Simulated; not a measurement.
## The substitutional impurity Ba_Sr in SrAl2S4 (Cccm) at charge −1

How does the lattice of SrAl2S4 (Cccm) respond to Ba_Sr at charge −1, and which states lie at the filling edge? The model is a cell of 56 host atoms with 1 Sr taken out and 1 Ba put in.

Method: plane-wave PAW DFT, PBEsol and LDA; relaxation and single points of a defect supercell at fixed charge in a uniform background.

## (1) The starting structure

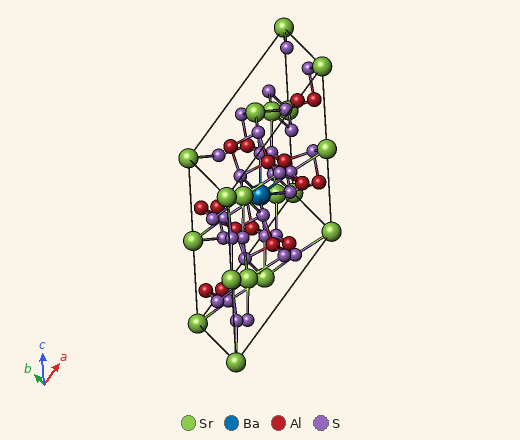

The starting structure, seen slightly off an axis (strontium green, barium blue, aluminium red, sulfur purple). Bonds to atoms that aren't drawn are left out. Some periodic images of atoms are drawn too.

The cell holds 56 atoms: 7 Sr, 1 Ba, 16 Al and 32 S. Its edges and angles: a = 14.695 Å, b = 11.978 Å, c = 11.937 Å, α = 75.8°, β = 52.2°, γ = 52.0°. It derives from SrAl2S4 (space group Cccm). Nearest the centre at fractional (0.875, 0.375, 0.125): Ba3 at 0.00 Å, S38 at 3.07 Å, S35 at 3.07 Å, S27 at 3.07 Å, S31 at 3.07 Å, S45 at 3.11 Å, S44 at 3.11 Å, S43 at 3.11 Å. The cell carries charge −1.

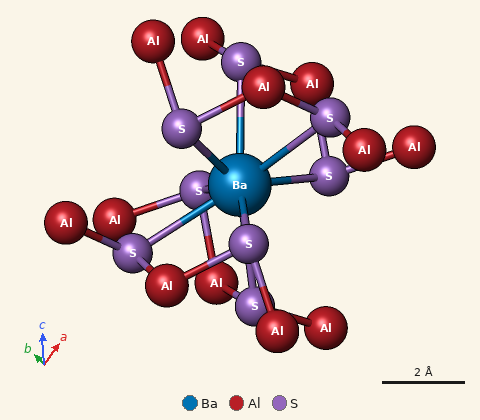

The atoms within 5 Å of the centre.

The host's dielectric constants go in as inputs: (5.15, 4.65, 4.64) for the electrons alone, (9.32, 8.46, 7.92) with the ions, computed on the host (DFPT, PBEsol).

The cell's shortest repeat is 11.8 Å.

The total moment is held at 1 μB.

## (2) Geometry, PBEsol

The atoms start from small random displacements, which break the site symmetry. Forces are taken at the zone centre alone. The cell holds 1 electron more than the neutral one, with a uniform background that keeps it neutral on the whole. The electron count is odd, so at least one spin is unpaired; this run locks the moment at 1 μB.

Input file qm1_M1.relax/input.yaml:

```yaml
crystal:
  lattice:
    - [0.0, 10.36681651, 10.41477529]
    - [5.9170856, 0.0, 10.41477529]
    - [5.9170856, 10.36681651, 0.0]
  atoms:
    - { symbol: Sr, position: [0.375, 0.875, 0.125] }
    - { symbol: Sr, position: [0.375, 0.875, 0.625] }
    - { symbol: Sr, position: [0.875, 0.375, 0.125] }
    - { symbol: Sr, position: [0.875, 0.375, 0.625] }
    - { symbol: Sr, position: [0.125, 0.625, 0.375] }
    - { symbol: Sr, position: [0.125, 0.625, 0.875] }
    - { symbol: Sr, position: [0.625, 0.125, 0.375] }
    - { symbol: Sr, position: [0.625, 0.125, 0.875] }
    - { symbol: Al, position: [0.11860937, 0.88139063, 0.11981371] }
    - { symbol: Al, position: [0.11860937, 0.88139063, 0.61981371] }
    - { symbol: Al, position: [0.61860937, 0.38139063, 0.11981371] }
    - { symbol: Al, position: [0.61860937, 0.38139063, 0.61981371] }
    - { symbol: Al, position: [0.38139063, 0.61860937, 0.38018629] }
    - { symbol: Al, position: [0.38139063, 0.61860937, 0.88018629] }
    - { symbol: Al, position: [0.88139063, 0.11860937, 0.38018629] }
    - { symbol: Al, position: [0.88139063, 0.11860937, 0.88018629] }
    - { symbol: Al, position: [0.36981371, 0.13018629, 0.36860937] }
    - { symbol: Al, position: [0.36981371, 0.13018629, 0.86860937] }
    - { symbol: Al, position: [0.86981371, 0.63018629, 0.36860937] }
    - { symbol: Al, position: [0.86981371, 0.63018629, 0.86860937] }
    - { symbol: Al, position: [0.13018629, 0.36981371, 0.13139063] }
    - { symbol: Al, position: [0.13018629, 0.36981371, 0.63139063] }
    - { symbol: Al, position: [0.63018629, 0.86981371, 0.13139063] }
    - { symbol: Al, position: [0.63018629, 0.86981371, 0.63139063] }
    - { symbol: S, position: [0.32363617, 0.67636383, 0.09106716] }
    - { symbol: S, position: [0.32363617, 0.67636383, 0.59106716] }
    - { symbol: S, position: [0.82363617, 0.17636383, 0.09106716] }
    - { symbol: S, position: [0.82363617, 0.17636383, 0.59106716] }
    - { symbol: S, position: [0.17636383, 0.82363617, 0.40893284] }
    - { symbol: S, position: [0.17636383, 0.82363617, 0.90893284] }
    - { symbol: S, position: [0.67636383, 0.32363617, 0.40893284] }
    - { symbol: S, position: [0.67636383, 0.32363617, 0.90893284] }
    - { symbol: S, position: [0.34106716, 0.15893284, 0.07363617] }
    - { symbol: S, position: [0.34106716, 0.15893284, 0.57363617] }
    - { symbol: S, position: [0.84106716, 0.65893284, 0.07363617] }
    - { symbol: S, position: [0.84106716, 0.65893284, 0.57363617] }
    - { symbol: S, position: [0.15893284, 0.34106716, 0.42636383] }
    - { symbol: S, position: [0.15893284, 0.34106716, 0.92636383] }
    - { symbol: S, position: [0.65893284, 0.84106716, 0.42636383] }
    - { symbol: S, position: [0.65893284, 0.84106716, 0.92636383] }
    - { symbol: S, position: [0.41743095, 0.91743095, 0.33256905] }
    - { symbol: S, position: [0.41743095, 0.91743095, 0.83256905] }
    - { symbol: S, position: [0.91743095, 0.41743095, 0.33256905] }
    - { symbol: S, position: [0.91743095, 0.41743095, 0.83256905] }
    - { symbol: S, position: [0.08256905, 0.08256905, 0.16743095] }
    - { symbol: S, position: [0.08256905, 0.08256905, 0.66743095] }
    - { symbol: S, position: [0.58256905, 0.58256905, 0.16743095] }
    - { symbol: S, position: [0.58256905, 0.58256905, 0.66743095] }
    - { symbol: S, position: [0.08256905, 0.58256905, 0.16743095] }
    - { symbol: S, position: [0.08256905, 0.58256905, 0.66743095] }
    - { symbol: S, position: [0.58256905, 0.08256905, 0.16743095] }
    - { symbol: S, position: [0.58256905, 0.08256905, 0.66743095] }
    - { symbol: S, position: [0.41743095, 0.41743095, 0.33256905] }
    - { symbol: S, position: [0.41743095, 0.41743095, 0.83256905] }
    - { symbol: S, position: [0.91743095, 0.91743095, 0.33256905] }
    - { symbol: S, position: [0.91743095, 0.91743095, 0.83256905] }
  supercell: [1, 1, 1]
  defects: [{ substitution: { at: 2, symbol: Ba } }]
total_charge: -1
basis:
  ecutwfc: 420
  xc_grid: 2
hamiltonian:
  xc: pbesol
kpoints:
  mp_grid: { grid: [1, 1, 1] }
magnetization:
  spin_polarized: true
  initial_magnetization: 1
  spin_locking: { lock_magnetization: hard }
scf:
  occupations: { method: fixed }
  max_iter: 60
output:
  forces: true
  charged_corrections: { epsilon: [5.15, 4.65, 4.64], static_epsilon: [9.32, 8.46, 7.92] }
relax:
  f_tol: 0.02
  max_steps: 80
  random_displacement: { seed: 7627 }
checkpoint:
  write: "../qm1_M1.relax.run"
  compress: false
  write_wavefunctions: true
  write_every: 100000
```

Run with:

```
$ dft run input.yaml --threads 4 --pin off --max-ram 6594MiB --backend cpu --events-out ev --progress --plain --runs-dir out
```

Numbers of over 12 decimals in the logs are rounded to 6 here.

Log:

```text
[... repeated set-up lines and file paths are left out, and long positions are rounded to six places ...]
Engine: dft, aarch64-unknown-linux-gnu
Pseudopotentials: kind: paw
Pseudopotential: Sr, paw, valence charge 10, recommended cutoff 420 eV (normal), Sr.paw
Pseudopotential: Ba, paw, valence charge 10, recommended cutoff 420 eV (normal), Ba.paw
Pseudopotential: Al, paw, valence charge 3, recommended cutoff 420 eV (normal), Al.paw
Pseudopotential: S, paw, valence charge 6, recommended cutoff 420 eV (normal), S.paw
Functional definition: PBEsol
  exchange = pbesol_x
  correlation = pbesol_c
Crystal: 56 atoms, lattice volume = 1277.713 Å³
Basis set: ecut = 420 eV, 24919 PW (Γ), exchange–correlation on 200×162×160 points (8 copies of the dense FFT grid, shifted against one another)
Bands: 217, of which v1, the nominal top of the filled ones, is band 161 counted from 1 (160 counted from 0)
Symmetry: 1 space group operations
k-points: 1
Non-local potential: Sr, projectors of the file, l = 0: 3, l = 1: 2, l = 2: 2
Non-local potential: Ba, projectors of the file, l = 0: 3, l = 1: 2, l = 2: 2, l = 3: 2
Non-local potential: Al, projectors of the file, l = 0: 2, l = 1: 2, l = 2: 1
Non-local potential: S, projectors of the file, l = 0: 2, l = 1: 2, l = 2: 2
PAW form: soft (Blöchl's): semilocal exchange-correlation on the pseudo side does not see the compensation charge
PAW frozen core: Sr, regenerated for the run's functional, and the local potential with it (the file was generated under x = pbe(κ = 0.804, μ = 0.219515), c = pbe(β = 0.066725))
PAW frozen core: Ba, regenerated for the run's functional, and the local potential with it (the file was generated under x = pbe(κ = 0.804, μ = 0.219515), c = pbe(β = 0.066725))
PAW frozen core: Al, regenerated for the run's functional, and the local potential with it (the file was generated under x = pbe(κ = 0.804, μ = 0.219515), c = pbe(β = 0.066725))
PAW frozen core: S, regenerated for the run's functional, and the local potential with it (the file was generated under x = pbe(κ = 0.804, μ = 0.219515), c = pbe(β = 0.066725))
PAW one-centre angular grid: Sr, 110 points (default); XC on 64 Gauss nodes
PAW one-centre angular grid: Ba, 194 points (default); XC on 64 Gauss nodes
PAW one-centre angular grid: Al, 110 points (default); XC on 64 Gauss nodes
PAW one-centre angular grid: S, 110 points (default); XC on 64 Gauss nodes
Initial density: superposition of atomic densities (chi_scale 0.1, normalization cell, long waves kept (reshape's long-wave potential 0.02 eV rms))
Starting moments: Σ|m| = 1 μB on 56 of 56 sites
Initial wavefunctions: pseudopotential atomic-orbital guess
Functional: x = pbesol(κ = 0.804, μ = 0.123457), c = pbesol(β = 0.046)
SCF iter   1: F=—  HF=-67102.157033 eV  |F-HF|=—  |Δ(HF+E_count)|=         —  Δρ=1.82e-2 (↑1.82e-2 ↓1.81e-2)  dr2=3.15e1  dr2_m=1.79e-2  M=1.000 μB ∫|m|=1.004 μB  β_m=0.30  ethr=3.10e-3  ⟨swp⟩=9.0  Hψ=1584  notcnv=0  defer=108
preconditioner: auto → Resta (q_TF=auto, 2.167 Å⁻¹)  ε∞=4.0  [insulator: Δε(μ)=0.421 eV  Ē_g=9.597 eV  n_scr=192 (ndim 8)  ℏωp=16.7 eV  f_vac=0.000  ε∞_Penn≈4.0]
spin=Collinear: Resta preconditioning applied to the charge; magnetization (m = ρ↑ − ρ↓) channel mixes plain (no charge-response kernel on spin).
SCF iter   2: F=—  HF=-67096.383926 eV  |F-HF|=—  |Δ(HF+E_count)|=    5.77e0  Δρ=1.30e-2 (↑1.29e-2 ↓1.30e-2)  dr2=1.55e1  dr2_m=3.84e-3  M=1.000 μB ∫|m|=1.010 μB  β_m=0.65  ethr=3.10e-3  ⟨swp⟩=5.0  Hψ=802  notcnv=0  defer=107
SCF iter   3: F=—  HF=-67090.659835 eV  |F-HF|=—  |Δ(HF+E_count)|=    5.72e0  Δρ=2.57e-3 (↑2.57e-3 ↓2.40e-3)  dr2=6.29e-1  dr2_m=3.45e-3  M=1.000 μB ∫|m|=1.095 μB  β_m=0.68  ethr=3.10e-3  ⟨swp⟩=4.0  Hψ=1141  notcnv=0  defer=108
SCF iter   4: F=—  HF=-67090.603221 eV  |F-HF|=—  |Δ(HF+E_count)|=   5.66e-2  Δρ=1.05e-3 (↑1.05e-3 ↓1.02e-3)  dr2=6.06e-2  dr2_m=2.38e-4  M=1.000 μB ∫|m|=1.123 μB  β_m=0.84  ethr=1.96e-4  ⟨swp⟩=4.0  Hψ=543  notcnv=0  defer=109
SCF iter   5: F=—  HF=-67090.616177 eV  |F-HF|=—  |Δ(HF+E_count)|=   1.30e-2  Δρ=2.62e-4 (↑2.62e-4 ↓2.49e-4)  dr2=9.06e-3  dr2_m=1.56e-5  M=1.000 μB ∫|m|=1.133 μB  β_m=0.85  ethr=1.89e-5  ⟨swp⟩=4.0  Hψ=664  notcnv=0  defer=109
SCF iter   6: F=—  HF=-67090.619695 eV  |F-HF|=—  |Δ(HF+E_count)|=   3.52e-3  Δρ=1.10e-4 (↑1.10e-4 ↓9.79e-5)  dr2=1.52e-3  dr2_m=2.47e-6  M=1.000 μB ∫|m|=1.135 μB  β_m=0.93  ethr=2.82e-6  ⟨swp⟩=3.0  Hψ=584  notcnv=0  defer=109
SCF iter   7: F=—  HF=-67090.621067 eV  |F-HF|=—  |Δ(HF+E_count)|=   1.37e-3  Δρ=6.04e-5 (↑6.04e-5 ↓3.93e-5)  dr2=4.61e-4  dr2_m=4.66e-6  M=1.000 μB ∫|m|=1.135 μB  β_m=0.96  ethr=4.74e-7  ⟨swp⟩=3.0  Hψ=689  notcnv=0  defer=109
SCF iter   8: F=—  HF=-67090.621384 eV  |F-HF|=—  |Δ(HF+E_count)|=   3.17e-4  Δρ=4.07e-5 (↑4.07e-5 ↓1.62e-5)  dr2=1.97e-4  dr2_m=3.10e-6  M=1.000 μB ∫|m|=1.135 μB  β_m=0.98  ethr=1.44e-7  ⟨swp⟩=2.5  Hψ=530  notcnv=0  defer=109
SCF iter   9: F=—  HF=-67090.621483 eV  |F-HF|=—  |Δ(HF+E_count)|=   1.00e-4  Δρ=2.49e-5 (↑2.49e-5 ↓1.19e-5)  dr2=8.47e-5  dr2_m=9.81e-7  M=1.000 μB ∫|m|=1.135 μB  β_m=0.99  ethr=6.14e-8  ⟨swp⟩=3.0  Hψ=633  notcnv=0  defer=109
SCF iter  10: F=—  HF=-67090.621507 eV  |F-HF|=—  |Δ(HF+E_count)|=   2.40e-5  Δρ=1.19e-5 (↑1.19e-5 ↓9.05e-6)  dr2=1.83e-5  dr2_m=9.43e-8  M=1.000 μB ∫|m|=1.135 μB  β_m=1.00  ethr=2.64e-8  ⟨swp⟩=2.5  Hψ=643  notcnv=0  defer=109
SCF iter  11: F=—  HF=-67090.621512 eV  |F-HF|=—  |Δ(HF+E_count)|=   4.96e-6  Δρ=6.61e-6 (↑6.61e-6 ↓4.28e-6)  dr2=6.44e-6  dr2_m=4.41e-8  M=1.000 μB ∫|m|=1.135 μB  β_m=1.00  ethr=3.12e-9  ⟨swp⟩=5.5  Hψ=1297  notcnv=0
SCF iter  12: F=-67090.621515 eV  HF=-67090.621515 eV  |F-HF|=1.05e-7  |Δ(HF+E_count)|=   2.48e-6  Δρ=3.69e-6 (↑3.69e-6 ↓1.93e-6)  dr2=1.65e-6  dr2_m=1.76e-8  M=1.000 μB ∫|m|=1.135 μB  ethr=2.01e-9  ⟨swp⟩=4.5  Hψ=1116  notcnv=0
SCF 1 converged in 12 iterations: F = -67090.621515 eV  dr2 = 1.65e-6
  greatest PAW one-centre occupation: 0.986 electrons in one spin orbital (limit 2), on the Sr atom at site 5 (counted from 0), in its partial waves of l = 0
relax step   1: F+E_penalty+E_count = -67090.62151503 eV  Δ(F+E_penalty+E_count) = +0.000e0 eV  max|allowed force component| = 1.358e0 eV/Å  Δτ_max = 0.0000 Å  (12 SCF iters, dr2 threshold 1.00e-5 eV, accepted)
[... the SCF cycles and remarks between the steps are left out from here to the last step ...]
relax step   2: F+E_penalty+E_count = -67091.51823715 eV  Δ(F+E_penalty+E_count) = -8.967e-1 eV  max|allowed force component| = 7.077e-1 eV/Å  Δτ_max = 0.1933 Å  (5 SCF iters, dr2 threshold 1.00e-4 eV, accepted)
relax step   3: F+E_penalty+E_count = -67091.81131145 eV  Δ(F+E_penalty+E_count) = -2.931e-1 eV  max|allowed force component| = 8.781e-2 eV/Å  Δτ_max = 0.1012 Å  (7 SCF iters, dr2 threshold 3.13e-5 eV, accepted)
relax step   4: F+E_penalty+E_count = -67091.82620336 eV  Δ(F+E_penalty+E_count) = -1.489e-2 eV  max|allowed force component| = 3.976e-2 eV/Å  Δτ_max = 0.0369 Å  (6 SCF iters, dr2 threshold 4.82e-7 eV, accepted)
SCF iter   1: F=—  HF=-67091.826375 eV  |F-HF|=—  |Δ(HF+E_count)|=         —  Δρ=1.39e-4 (↑1.38e-4 ↓1.39e-4)  dr2=8.71e-4  dr2_m=9.38e-7  M=1.000 μB ∫|m|=1.143 μB  β_m=0.30  ethr=3.37e-6  ⟨swp⟩=5.5  Hψ=825  notcnv=0  defer=109
SCF iter   2: F=—  HF=-67091.826338 eV  |F-HF|=—  |Δ(HF+E_count)|=   3.64e-5  Δρ=1.01e-4 (↑1.01e-4 ↓1.01e-4)  dr2=4.58e-4  dr2_m=5.28e-7  M=1.000 μB ∫|m|=1.143 μB  β_m=0.65  ethr=2.71e-7  ⟨swp⟩=1.0  Hψ=450  notcnv=0  defer=108
SCF iter   3: F=—  HF=-67091.826253 eV  |F-HF|=—  |Δ(HF+E_count)|=   8.55e-5  Δρ=1.27e-5 (↑1.27e-5 ↓1.21e-5)  dr2=9.00e-6  dr2_m=3.20e-8  M=1.000 μB ∫|m|=1.143 μB  β_m=0.72  ethr=1.43e-7  ⟨swp⟩=2.0  Hψ=635  notcnv=0  defer=106
SCF iter   4: F=—  HF=-67091.827423 eV  |F-HF|=—  |Δ(HF+E_count)|=   1.17e-3  Δρ=4.01e-6 (↑4.01e-6 ↓3.56e-6)  dr2=1.31e-6  dr2_m=6.01e-9  M=1.000 μB ∫|m|=1.143 μB  β_m=0.82  ethr=2.81e-9  ⟨swp⟩=2.5  Hψ=640  notcnv=0  defer=104
SCF iter   5: F=—  HF=-67091.827423 eV  |F-HF|=—  |Δ(HF+E_count)|=   3.60e-7  Δρ=1.67e-6 (↑1.67e-6 ↓1.17e-6)  dr2=3.60e-7  dr2_m=2.06e-9  M=1.000 μB ∫|m|=1.143 μB  β_m=0.91  ethr=4.09e-10  ⟨swp⟩=2.0  Hψ=529  notcnv=0  defer=104
iter 6 did not close the SCF: its close was put off for a magnetic moment that had not settled (scf_convergence_deferred on its scf_iter line)
SCF iter   6: F=-67091.827423 eV  HF=-67091.827423 eV  |F-HF|=8.02e-9  |Δ(HF+E_count)|=   1.41e-7  Δρ=8.38e-7 (↑8.38e-7 ↓6.46e-7)  dr2=8.43e-8  dr2_m=3.53e-10  M=1.000 μB ∫|m|=1.143 μB  β_m=0.96  ethr=3.12e-11  ⟨swp⟩=5.0  Hψ=1297  notcnv=0
SCF iter   7: F=-67091.827423 eV  HF=-67091.827423 eV  |F-HF|=3.78e-9  |Δ(HF+E_count)|=   4.24e-8  Δρ=4.52e-7 (↑4.52e-7 ↓2.61e-7)  dr2=3.10e-8  dr2_m=2.30e-10  M=1.000 μB ∫|m|=1.143 μB  ethr=2.62e-11  ⟨swp⟩=2.0  Hψ=1247  notcnv=0
SCF 5 converged in 7 iterations: F = -67091.827423 eV  dr2 = 3.10e-8
relax step   5: F+E_penalty+E_count = -67091.82742305 eV  Δ(F+E_penalty+E_count) = -1.220e-3 eV  max|allowed force component| = 3.627e-3 eV/Å  Δτ_max = 0.0114 Å  (7 SCF iters, accepted)
NSCF: frozen V_eff on 1 k-points
the band table was solved once a step of the walk had ended and its energy, with any forces and stress, was formed, with the checks that follow a solve (2366 applications of the Hamiltonian). They found nothing against the state; [...]
SCF converged after 7 iterations
Stability checked in part: among states of this total moment the steps that led to this state did not find it unstable. No probe was made; neither looks for a lower state of another moment (fixed_total_moment; see scf.lower_state_search)
Magnetization: 1.0000 μB (161.0000 up, 160.0000 down)
Absolute magnetization: 1.1459 μB (∫|ρ↑−ρ↓|, with the PAW one-centre terms)
Spin contamination: 0.0007 ħ² per cell (⟨S²⟩ above its minimum at these occupations)
Per-site moments (μB) at R_I (Å): [(0.019549, 1.266239), (0.024956, 1.265750), (0.030537, 1.301360), [... 53 left out ...]
Free energy (F): -67091.827423 eV
Harris-Foulkes:  -67091.827423 eV  (|F-HF|=3.78e-9)
Internal energy: -67091.827423 eV  (E = F + TS)
E sigma→0 (E₀):  -67091.827423 eV
Fermi energy:    8.143235 (↑ 8.143235, ↓ 4.462953) eV
--- Per-component energies (eV) ---
  E_band       = -911.573678
  E_kinetic    = 5726.274671
  E_local      = -9856.466542  (includes V_loc(G=0)·N_el)
  E_nonlocal   = 2558.196768
  E_hartree    = 2889.901923
  E_xc         = -5107.606030
  E_vxc        = -4571.433111  (∫ρ·V_xc dr)
  E_paw        = -49624.112807  (= ΣΔE_a)
  E_vpaw       = -547.948863  (= ΣTr[D̂ρ^β])
  E_aug_tail   = -0.000001  (compensation charges beyond the density's cutoff)
  E_ewald      = -13681.395873
  E_core_change = 3.380467  (= ΣΔE_core)
  E_smearing   = -0.000000  (= −TS)
  E_closure    = -0.000000  (closes the sum)
  E_deformation_potential = -12.415669  (in the stress; not in F)
  Σ components = -67091.827423   (vs F -67091.827423, Δ=0.00e0)
--- Forces (eV/Å), atoms counted from 1 ---
  atom   1  Sr     0.00020877     0.00029882    -0.00130475
  atom   2  Sr    -0.00020634    -0.00037807     0.00244503
  atom   3  Ba     0.00052678     0.00074367    -0.00083832
  [... 17 atoms left out ...]
  atom  21  Al     0.00034340    -0.00120204     0.00319980
  [... 5 atoms left out ...]
  atom  27  S      0.00037761    -0.00060262    -0.00106642
  [... 3 atoms left out ...]
  atom  31  S     -0.00171410    -0.00000487     0.00118514
  [... 3 atoms left out ...]
  atom  35  S      0.00022568    -0.00010762     0.00063123
  [... 2 atoms left out ...]
  atom  38  S      0.00067715     0.00156202    -0.00065211
  [... 4 atoms left out ...]
  atom  43  S     -0.00050208     0.00052225    -0.00061956
  atom  44  S      0.00039892    -0.00144263     0.00039593
  atom  45  S     -0.00137758    -0.00027935    -0.00019449
  [... 1 atom left out ...]
  atom  47  S      0.00034570    -0.00352569     0.00066903
  [... 9 atoms left out ...]
  max |Σ_I F_I| component: 7.87e-6 eV/Å
--- Charged-cell corrections in eV (Makov–Payne, q = -1.000 e, ε = [9.320, 8.460, 7.920]) ---
  F (periodic)     = -67091.827423  (uncorrected; the corrections below are reported, never added to it)
  E_corr1          = +0.223219  (monopole, q²α_M/2ε̄L, of the cell on which ε is isotropic)
  F Makov-Payne    = -67091.604204  (F + E_corr1; no measured alignment; for a localised charge, not one spread in a band: unchecked)
  no potential alignment in this run, which stands beside a crystal: run the host's input off dft write-host-input, and read the two finished runs by dft place-levels (neither reads a slab, a wire or a sheet, whose cell leaves a vacuum)
--- Band table (eV) ---
  k-point 0 ↑: bands = ["-28.9387", "-28.9381", "-28.9135", "-28.9127", [... 209 left out ...] "10.6749", "10.7074", "10.7292", "10.7799"]
  k-point 0 ↓: bands = ["-28.9281", "-28.9275", "-28.9016", "-28.9009", [... 209 left out ...] "10.7458", "10.7593", "10.7594", "10.8576"]
--- Relaxed structure (5 steps of the walk, 5 accepted, 0 SCFs on fresh bases) ---
  F+E_penalty+E_count = -67091.82742305 eV   max|allowed force component| = 3.627e-3 eV/Å
  atoms:
    - { symbol: Sr, position: [0.374441, 0.875041, 0.125047] }
    - { symbol: Sr, position: [0.374578, 0.875255, 0.624884] }
    - { symbol: Ba, position: [0.874677, 0.375257, 0.124784] }
    [... 17 atoms left out ...]
    - { symbol: Al, position: [0.132578, 0.371115, 0.129854] }
    [... 5 atoms left out ...]
    - { symbol: S, position: [0.819167, 0.173164, 0.092404] }
    [... 3 atoms left out ...]
    - { symbol: S, position: [0.672453, 0.319811, 0.414877] }
    [... 3 atoms left out ...]
    - { symbol: S, position: [0.842240, 0.665275, 0.069323] }
    [... 2 atoms left out ...]
    - { symbol: S, position: [0.164672, 0.342892, 0.922654] }
    [... 4 atoms left out ...]
    - { symbol: S, position: [0.921757, 0.416365, 0.333689] }
    - { symbol: S, position: [0.915623, 0.422458, 0.827772] }
    - { symbol: S, position: [0.083479, 0.078248, 0.172068] }
    [... 1 atom left out ...]
    - { symbol: S, position: [0.577608, 0.584116, 0.165926] }
    [... 9 atoms left out ...]
```

It took 57 s on 4 threads of Arm Neoverse V2, shared host; peak memory 2 GiB.

(Continued in part 2 of 3.)

[Logs are printed without paths, hosts, clocks, repeated set-up lines and the standing remarks that a program may print on its own settings, such as how far it seeks lower states.]

[Hosts, paths, dates, database ids (printed as entryN), source tags and the programs' standing remarks are cut or masked in the printed files.]

[A defect's name tells the site on which it was built; relaxed atoms can leave that site.]

[For some hosts the program warned that the k-mesh of the response run may be too coarse for force constants and the static dielectric constant; such warnings are not shown here.]
